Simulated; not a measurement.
# Geometry relaxation, with input and output: HCl

HCl, computed with RKS PBE0-D4/def2-TZVP.

Figures and captions count atoms from 1; the log counts them from 0 in places.

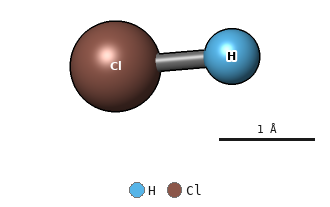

Figure 1. The structure as given in the input (ball-and-stick view, seen at a tilt). Bond lengths as drawn: Cl–H 1.29 Å.

Summary

```csv
quantity,value
outcome,converged
total energy,−12535.3211 eV
mean-field energy,−12535.3165 eV
dispersion energy,−0.0046 eV
SCF solution under orbital rotations,stable
largest force (length of the vector) at the end,0.001 eV/Å
dipole moment,1.26 D
hardware,"8 threads of Intel Xeon, 31 GiB of memory available, shared host"
peak memory,0.57 GiB
```

The input
```yaml
crystal:
  periodic: [false, false, false]
  atoms:
    - {symbol: H, position_ang: [1.191800, -1.827159, 1.723579]}
    - {symbol: Cl, position_ang: [1.675485, -3.017582, 1.779142]}
basis:
  gaussian: {orbitals: def2-TZVP}
hamiltonian: {xc: pbe0, dispersion: d4}
relax: {f_tol: 0.005, max_steps: 200}
```

Launch command:
```bash
dft run in.yaml --threads 8 --pin off --events-out ev --progress --plain --max-ram 19148MiB
```

What the program printed
```
Functional definition: PBE0
  name "PBE0"
  cite "Adamo & Barone, J. Chem. Phys. 110, 6158 (1999) doi:10.1063/1.478522"
  cite "Perdew, Burke & Ernzerhof, Phys. Rev. Lett. 77, 3865 (1996) doi:10.1103/PhysRevLett.77.3865"
  parent pbe
  parameter a = 0.25
  parameter kappa = 0.804
  parameter beta = 0.06672455060314922
  exchange = (1 - a)*pbe_x(kappa = kappa, mu = beta*pi^2/3) + a*exact_x
  correlation = pbe_c(beta = beta)
312 factors; their error is unknown
mean field evaluation 1: about -12535.0586 eV, gradient 9.4e0 eV
mean field evaluation 2: about -12535.1391 eV, gradient 8.7e0 eV
mean field evaluation 4: about -12535.2770 eV, gradient 2.2e-1 eV
mean field evaluation 8: about -12535.3156 eV, gradient 5.8e-4 eV
mean field -12535.31560918 eV, -460.6643518954 hartree, gradient 4.2e-5 eV, S^2 0.000000; 0 other end points of the search recorded, 0 dependent functions left out
the calculation of the forces begins
reference -12535.31562456 eV, -460.6643524606 hartree; 9, 9 occupied and 34, 34 virtual orbitals, 312 factors
relax step   1: F+E_penalty+E_count = -12535.32019282 eV  Δ(F+E_penalty+E_count) = +0.000e0 eV  max|allowed force component| = 2.135e-1 eV/Å  Δτ_max = 0.0000 Å  (20 SCF iters, accepted)
these checks for a lower state are left out or cut short: starts, cluster_reference, orbital_swaps, neighbouring_geometries, increment
312 factors; their error is unknown
mean field evaluation 16: about -12535.3163 eV, gradient 9.5e-6 eV
mean field -12535.31631784 eV, -460.6643779381 hartree, gradient 9.9e-6 eV, S^2 0.000000; 0 other end points of the search recorded, 0 dependent functions left out
the calculation of the forces begins
reference -12535.31633320 eV, -460.6643785026 hartree; 9, 9 occupied and 34, 34 virtual orbitals, 312 factors
relax step   2: F+E_penalty+E_count = -12535.32089807 eV  Δ(F+E_penalty+E_count) = -7.053e-4 eV  max|allowed force component| = 8.710e-2 eV/Å  Δτ_max = 0.0022 Å  (26 SCF iters, accepted)
these checks for a lower state are left out or cut short: starts, cluster_reference, orbital_swaps, neighbouring_geometries, increment
312 factors; their error is unknown
mean field -12535.31645841 eV, -460.6643831041 hartree, gradient 1.0e-5 eV, S^2 0.000000; 0 other end points of the search recorded, 0 dependent functions left out
the calculation of the forces begins
reference -12535.31647376 eV, -460.6643836680 hartree; 9, 9 occupied and 34, 34 virtual orbitals, 312 factors
relax step   3: F+E_penalty+E_count = -12535.32103629 eV  Δ(F+E_penalty+E_count) = -1.382e-4 eV  max|allowed force component| = 1.042e-3 eV/Å  Δτ_max = 0.0015 Å  (25 SCF iters, accepted)
312 factors; their error is unknown
mean field evaluation 32: about -12535.1426 eV, gradient 8.7e0 eV
```

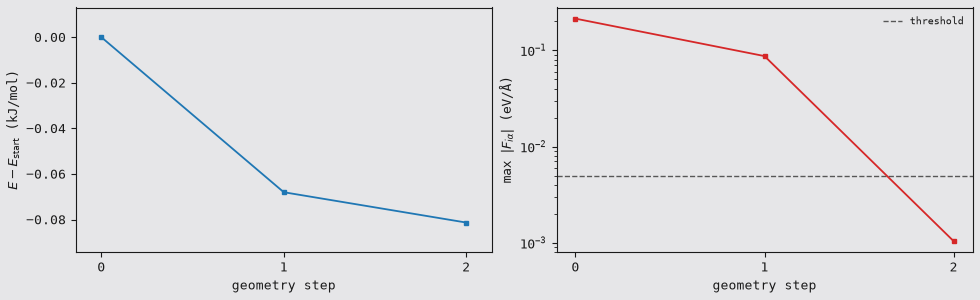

Figure 2. Progress of the relaxation, step by step (the first geometry is step 0 here and step 1 in the log). Over 2 geometry steps the energy falls by 0.08 kJ/mol. Largest force component: 0.21 eV/Å at the start, 0.001 eV/Å at the end. The atoms keep their places after the best rigid fit (all moves are under 0.005 Å). Distances before and after: H1–Cl2 1.286 → 1.279 Å. (Atoms are counted from 1 in the order of the input.)

```
mean field -12535.31645841 eV, -460.6643831041 hartree, gradient 1.0e-5 eV, S^2 0.000000; 1 other end points of the search recorded, 0 dependent functions left out
the calculation of the forces begins
reference -12535.31647376 eV, -460.6643836680 hartree; 9, 9 occupied and 34, 34 virtual orbitals, 312 factors
Total energy: -12535.32105164 eV, -460.6645519020 hartree
Atom 0 at     1.193173    -1.830538     1.723737 Å, force    -0.000423     0.001042    -0.000049 eV/Å
Atom 1 at     1.674112    -3.014203     1.778984 Å, force     0.000423    -0.001042     0.000049 eV/Å
Dipole moment:    -0.098760     0.243064    -0.011345 e Å
```

Trajectory as extended XYZ (Å, eV, eV/Å), 3 frames, from step=1 to step=3
```
2
Properties=species:S:1:pos:R:3:forces:R:3 step=1 energy=-12535.32019
H     1.1918   -1.8272    1.7236    0.0867  -0.2135   0.0100
Cl    1.6755   -3.0176    1.7791   -0.0867   0.2135  -0.0100
2
Properties=species:S:1:pos:R:3:forces:R:3 step=2 energy=-12535.32090
H     1.1926   -1.8292    1.7237    0.0354  -0.0871   0.0041
Cl    1.6747   -3.0156    1.7790   -0.0354   0.0871  -0.0041
2
Properties=species:S:1:pos:R:3:forces:R:3 step=3 energy=-12535.32104
H     1.1932   -1.8305    1.7237   -0.0004   0.0010   0.0000
Cl    1.6741   -3.0142    1.7790    0.0004  -0.0010   0.0000
```

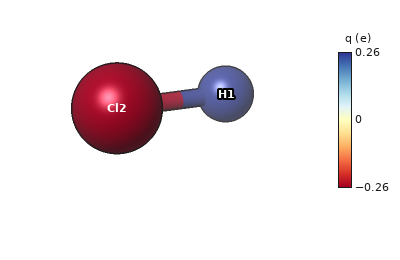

Figure 3. Mulliken charges, as the colour of each atom (ball-and-stick view, seen at a tilt; atoms are numbered from 1 in the order of the input; Mulliken charges depend strongly on the basis). By element: H +0.25 and Cl −0.25 e.

Cost: the PBE0-D4/def2-TZVP relaxation behind this (2 atoms in its input) took 0.25 s of wall time on 8 threads of Intel Xeon 6975P-C. The machine was shared, and the program was a development build.
